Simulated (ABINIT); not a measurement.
# Quasiparticle gap of BaO (Fm-3m) in ABINIT

Aim: the G0W0 gap of BaO (Fm-3m) on PBE with spin-orbit coupling, step by step.

Method: PBE and many-body steps on it, plane waves, in ABINIT 10.8.3.

The database entry behind the starting cell differs from later determinations by our own check (about 0.7 % short), so it need not match the best structure at ambient conditions.

### Step 1. The starting structure

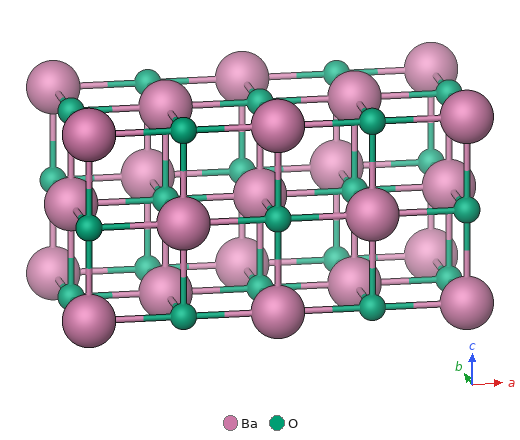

The starting structure, seen slightly off an axis (barium pink, oxygen teal). 2×1×1 cells are drawn. This picture shows the conventional cell, with its axes. Some periodic images of atoms are drawn too.

The cell and positions come from the Crystallography Open Database and are kept as given unless a step says otherwise.

### Step 2. Ground state

This step: ABINIT 10.8.3; DFT, PBE with spin-orbit coupling, plane waves, norm-conserving pseudopotentials.

The ground-state density comes first.

File run.abi:

```
acell 3*1.0 Angstrom
rprim 
  -0.000000000000 2.750000000000 2.750000000000
  2.750000000000 -0.000000000000 2.750000000000
  2.750000000000 2.750000000000 -0.000000000000
ntypat 2
znucl 56 8
natom 2
typat 1 2
xred 
  0.000000000000 0.000000000000 0.000000000000
  0.500000000000 0.500000000000 0.500000000000
pp_dirpath "pseudos"
pseudos "Ba.upf, O.upf"
ecut 36
nspinor 2
ngkpt 6 6 6
nshiftk 1
shiftk 0 0 0
kptopt 1
chksymbreak 0
nband 26
occopt 1
tolvrs 1e-10
nstep 60
prtwf 0
optforces 0
optstress 0
indata_prefix "in"
outdata_prefix "out"
tmpdata_prefix "tmp"
```

Launch:

```sh
$ OMP_NUM_THREADS=1 mpirun -n 4 abinit run.abi > log
```

Numbers of over 12 decimals in the logs are rounded to 6 here.

Output:

```text
.Version 10.8.3 of ABINIT. v10.8.2 released Aug 2026.

 Symmetries : space group Fm -3 m (#225); Bravais cF (face-center cubic)
================================================================================
 Values of the parameters that define the memory need of the present run
     intxc =       0    ionmov =       0      iscf =       7    lmnmax =      18
     lnmax =      18     mgfft =      40  mpssoang =       5    mqgrid =    3001
     natom =       2  nloc_mem =       1    nspden =       1   nspinor =       2
    nsppol =       1      nsym =      48    n1xccc =    2501    ntypat =       2
    occopt =       1   xclevel =       2
-    mband =          26        mffmem =           1         mkmem =           4
       mpw =        2914          nfft =       64000          nkpt =          16
================================================================================
  Rough estimation (10% accuracy) of disk space for files :
================================================================================

--------------------------------------------------------------------------------
------------- Echo of variables that govern the present computation ------------
--------------------------------------------------------------------------------
 -outvars: echo values of preprocessed input variables --------
            acell      1.8897261259E+00  1.8897261259E+00  1.8897261259E+00 Bohr

      chksymbreak           0
             ecut      3.60000000E+01 Hartree
-          fftalg         312

              ixc     -101130
              kpt      0.00000000E+00  0.00000000E+00  0.00000000E+00
                       1.66666667E-01  0.00000000E+00  0.00000000E+00
                       3.33333333E-01  0.00000000E+00  0.00000000E+00
                       5.00000000E-01  0.00000000E+00  0.00000000E+00
                       1.66666667E-01  1.66666667E-01  0.00000000E+00
                       3.33333333E-01  1.66666667E-01  0.00000000E+00
                       5.00000000E-01  1.66666667E-01  0.00000000E+00
                      -3.33333333E-01  1.66666667E-01  0.00000000E+00
                      -1.66666667E-01  1.66666667E-01  0.00000000E+00
   [... 5 further rows ...]
                      -3.33333333E-01  3.33333333E-01  1.66666667E-01
                      -3.33333333E-01  5.00000000E-01  1.66666667E-01
         kptrlatt        6    0    0      0    6    0      0    0    6
          kptrlen      4.40958592E+01
P           mkmem           4
            natom           2
            nband          26
            ngfft          40      40      40
             nkpt          16
          nspinor           2
            nstep          60
             nsym          48
           ntypat           2
              occ      1.000000  1.000000  1.000000  1.000000  1.000000  1.000000
                       1.000000  1.000000  1.000000  1.000000  1.000000  1.000000
                       1.000000  1.000000  1.000000  1.000000  0.000000  0.000000
                       0.000000  0.000000  0.000000  0.000000  0.000000  0.000000
                       0.000000  0.000000
        optforces           0
        optstress           0
            prtwf           0
            rprim     -0.0000000000E+00  2.7500000000E+00  2.7500000000E+00
[...]
spgroup         225

           tolvrs      1.00000000E-10

             xred      0.0000000000E+00  0.0000000000E+00  0.0000000000E+00
[...]
znucl       56.00000    8.00000

================================================================================

 chkinp: Checking input parameters for consistency.

================================================================================
== DATASET  1 ==================================================================
-   mpi_nproc: 4, omp_nthreads: 1 (-1 if OMP is not activated)

--- !DatasetInfo
iteration_state: {dtset: 1, }
dimensions: {natom: 2, nkpt: 16, mband: 26, nsppol: 1, nspinor: 2, nspden: 1, mpw: 2914, }
cutoff_energies: {ecut:  36.0, pawecutdg:  -1.0, }
electrons: {nelect:   1.60000000E+01, charge:   0.00000000E+00, occopt:   1.00000000E+00, tsmear:   1.00000000E-02, }

 Real(R)+Recip(G) space primitive vectors, cartesian coordinates (Bohr,Bohr^-1):
 R(1)=  0.0000000  5.1967468  5.1967468  G(1)= -0.0962140  0.0962140  0.0962140
 R(2)=  5.1967468  0.0000000  5.1967468  G(2)=  0.0962140 -0.0962140  0.0962140
 R(3)=  5.1967468  5.1967468  0.0000000  G(3)=  0.0962140  0.0962140 -0.0962140
 Unit cell volume ucvol=  2.8068854E+02 bohr^3
 Angles (23,13,12)=  6.00000000E+01  6.00000000E+01  6.00000000E+01 degrees

 getcut: wavevector=  0.0000  0.0000  0.0000  ngfft=  40  40  40
         ecut(hartree)=     36.000   => boxcut(ratio)=   2.01510

--- Pseudopotential description ------------------------------------------------
- Ba Generated using ONCVPSP code by D. R. Hamann
- 56.00000  10.00000  180419                  znucl, zion, pspdat
12 -101130 2 -1 1958                          pspcod,pspxc,lmax,lloc,mmax
     nproj     2     4     4     0
     spin-orbit psp
        nprojso     4     4     0
  pspatm : epsatm=   26.75230557
         --- l  ekb(1:nproj) -->
[...]
1    4.978102    0.415169    0.012799    0.000491
             2    2.533363    0.416634    0.001442    0.000020
  spin-orbit 1   -0.421689    0.288442    0.063418   -0.006729
  spin-orbit 2    0.049983   -0.043624    0.011004   -0.000570
 pspatm: atomic psp has been read  and splines computed

- O Generated using ONCVPSP code by D. R. Hamann
-  8.00000   6.00000  180423                  znucl, zion, pspdat
12 -101130 2 -1 936                           pspcod,pspxc,lmax,lloc,mmax
     nproj     2     2     2     0
     spin-orbit psp
        nprojso     2     2     0
  pspatm : epsatm=    6.19737341
         --- l  ekb(1:nproj) -->
[...]
2   -1.331628   -0.000000
  spin-orbit 1    0.006511    0.001986
  spin-orbit 2   -0.000439    0.000281
 pspatm: atomic psp has been read  and splines computed

   5.27194864E+02                                ecore*ucvol(ha*bohr**3)
--------------------------------------------------------------------------------

_setup2: Arith. and geom. avg. npw (full set) are    2900.005    2899.988

================================================================================

--- !BeginCycle
iteration_state: {dtset: 1, }
solver: {iscf: 7, nstep: 60, nline: 4, wfoptalg: 0, }
tolerances: {tolvrs: 1.00E-10, }

     iter   Etot(hartree)      deltaE(h)  residm     vres2
 ETOT  1  -44.496315999876    -4.450E+01 4.747E-02 1.125E+03
 ETOT  2  -43.834715170091     6.616E-01 2.027E-02 3.550E+03
 ETOT  3  -44.708161733279    -8.734E-01 1.357E-02 1.473E+02
 ETOT  4  -44.742902464971    -3.474E-02 3.556E-03 3.432E+00
 ETOT  5  -44.741742528941     1.160E-03 7.263E-04 6.821E+00
 ETOT  6  -44.743267491801    -1.525E-03 4.364E-04 4.492E-01
 ETOT  7  -44.743317639153    -5.015E-05 1.456E-04 2.245E-01
 ETOT  8  -44.743365061124    -4.742E-05 1.088E-04 6.667E-03
 ETOT  9  -44.743366478336    -1.417E-06 9.553E-05 2.154E-05
 ETOT 10  -44.743366479938    -1.602E-09 3.064E-05 1.069E-06
 ETOT 11  -44.743366480178    -2.401E-10 8.309E-05 2.887E-08
 ETOT 12  -44.743366480187    -9.052E-12 2.785E-05 4.723E-12

 At SCF step   12       vres2   =  4.72E-12 < tolvrs=  1.00E-10 =>converged.

--- !ResultsGS
iteration_state: {dtset: 1, }
comment   : Summary of ground state results
lattice_vectors:
- [ -0.0000000,   5.1967468,   5.1967468, ]
- [  5.1967468,  -0.0000000,   5.1967468, ]
- [  5.1967468,   5.1967468,  -0.0000000, ]
lattice_lengths: [   7.34931,    7.34931,    7.34931, ]
lattice_angles: [ 60.000,  60.000,  60.000, ] # degrees, (23, 13, 12)
lattice_volume:   2.8068854E+02
convergence: {deltae: -9.052E-12, res2:  4.723E-12, residm:  2.785E-05, diffor:  0.000E+00, }
etotal    :  -4.47433665E+01
entropy   :   0.00000000E+00
fermie    :   2.14119996E-01
cartesian_stress_tensor: null
pressure_GPa: null
xred      :
- [  0.0000E+00,   0.0000E+00,   0.0000E+00, Ba]
- [  5.0000E-01,   5.0000E-01,   5.0000E-01,  O]
cartesian_forces: null
force_length_stats: {min: null, max: null, mean: null, }

 Integrated electronic density in atomic spheres:
 ------------------------------------------------
 Atom  Sphere_radius  Integrated_density
    1        2.00000          5.29957261
    2        2.00000          6.08005988
================================================================================

 ----iterations are completed or convergence reached----

 Mean square residual over all n,k,spin=   13.402E-08; max=  27.849E-06
 reduced coordinates (array xred) for    2 atoms
       0.000000000000      0.000000000000      0.000000000000
       0.500000000000      0.500000000000      0.500000000000
 rms dE/dt=  0.0000E+00; max dE/dt=  0.0000E+00; dE/dt below (all hartree)
    1       0.000000000000      0.000000000000      0.000000000000
    2       0.000000000000      0.000000000000      0.000000000000

 cartesian coordinates (angstrom) at end:
    1      0.000000     0.000000     0.000000
    2      2.750000     2.750000     2.750000
 length scales=  1.889726125908  1.889726125908  1.889726125908 bohr
              =  1.000000000000  1.000000000000  1.000000000000 angstroms
 prteigrs : about to open file out_EIG
 Fermi (or HOMO) energy (hartree) =   0.21412   Average Vxc (hartree)=  -0.36581
 Eigenvalues (hartree) for nkpt=  16  k points:
 kpt#   1, nband= 26, wtk=  0.00463, kpt=  0.0000  0.0000  0.0000 (reduced coord)
  -0.73817   -0.73817   -0.34023   -0.34023   -0.22233   -0.22233   -0.14407   -0.14407
  -0.14407   -0.14407    0.19336    0.19336    0.19754    0.19754    0.19754    0.19754
   0.34690    0.34690    0.38397    0.38397    0.38397    0.38397    0.38741    0.38741
   0.47072    0.47072
 prteigrs : prtvol=0 or 1, do not print more k-points.

--- !EnergyTerms
iteration_state     : {dtset: 1, }
comment             : Components of total free energy in Hartree
kinetic             :  1.75974718899167E+01
hartree             :  7.15025537324868E+00
xc                  : -1.09422798287006E+01
Ewald energy        : -3.62875665574323E+01
psp_core            :  1.87822013160562E+00
local_psp           : -2.50959995231963E+01
non_local_psp       :  9.56532034371368E-01
total_energy        : -4.47433664801868E+01
total_energy_eV     : -1.21752902723784E+03
band_energy         : -2.23129074014586E+00

== END DATASET(S) ==============================================================
================================================================================

 -outvars: echo values of variables after computation  --------
           etotal     -4.4743366480E+01
            nband          26
             nkpt          16
          spgroup         225
 [... the other variables as echoed above ...]

 Calculation completed.
```

Run time: 37 s. Hardware: 4 MPI ranks of Arm Neoverse V1, shared host; peak memory 0.34 GiB; 2.5 min of CPU time.

Numbers from this step:

```
total energy               : -1217.5290 eV
gap                        : 1.888 eV
k of the valence top       : 0.5, 0.5, 0
k of the conduction bottom : 0.5, 0.5, 0
least direct gap           : 1.888 eV
```

The gap is direct, at (0.500, 0.500, 0.000).

(Part 1 of 3 ends here.)

[Paths, hosts, dates, memory and timing lines, banners, echoed tables and standing remarks are left out of the program output.]

[Logs are printed without paths, hosts, clocks, repeated set-up lines and the standing remarks that a program may print on its own settings, such as how far it seeks lower states.]

[Runs of the session that timed out or met a known fault of the program may be left out.]

[Hosts, paths, dates, database ids (printed as entryN), source tags and the programs' standing remarks are cut or masked in the printed files.]

[G0W0 gaps are taken among the corrected bands and points alone; a level outside them can change the order at an edge.]

[Where the unnamed code stands beside ABINIT at settings called matched, ABINIT's density can come from a denser mesh and the files from another edition; pairs whose starting gaps differed by over 0.03 eV were left out, so agreement reads better than it is.]
